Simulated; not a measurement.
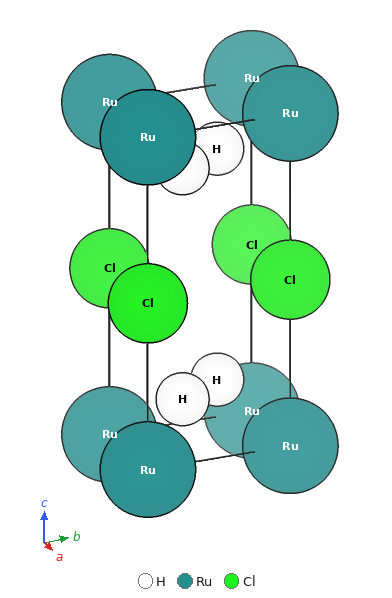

A spheres-only rendering, viewed slightly off an axis. The lines enclose the conventional unit cell; boundary atoms appear with their images. Cell: a = 3.10 Å, b = 3.10 Å, c = 5.50 Å, α = 90.00°, β = 90.00°, γ = 120.00°.

The structure comes from a structure type filled with these elements by a generator (whether the compound takes this form wasn't checked). Earlier steps of the study may have refined or changed the cell and positions. The program was used for an electronic-structure calculation on it.

Characterise what is shown.

Answer. It has the composition H₄RuCl. It belongs to space group P6/mmm (No. 191) and has a primitive hexagonal lattice. Atoms per cell: 6 (4 H, 1 Ru, 1 Cl). The H atoms are each bonded to three Ru in a trigonal pyramidal arrangement at about 2.0 Å. The coordination shell of Ru holds twelve H and two Cl (about 2.0 Å to H, 2.8 Å to Cl). Each Cl has two Ru in a linear arrangement at about 2.8 Å. Not all metal-metal contacts are counted.

Electronic-structure method: DFT PBE, scalar-relativistic, plane waves, PAW. Parameters: 420 eV cutoff, k-points on a 12×12×8 grid, Gaussian smearing of 0.1 eV, no spin polarisation.

Classify it as metallic or gapped, with the value.

Answer. A metal: bands cross the Fermi level.

What net charge does each kind of atom have (Bader)?

Answer. H 0.00 e; Ru +0.38 e; Cl -0.37 e.

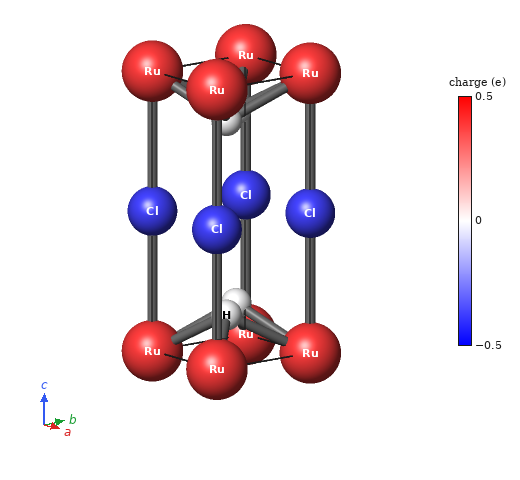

The atoms coloured by those charges. The run's cell of 6 atoms is drawn.

Does the calculation find this structure at rest?

Answer. Yes. All forces vanish to within 0.01 eV/Å. The pressure is 0.0 GPa, close to zero.

Timing: the PBE single point behind this (6 atoms in its input) needed 40 s of wall time on one thread of Arm Neoverse V2, with a peak memory of 0.39 GiB. Command: `dft run input.yaml --threads 1 --pin off --max-ram 2560MiB --backend cpu --events-out ev --progress --plain --runs-dir out`. The host was shared, so the time is rough. The program was a development build.
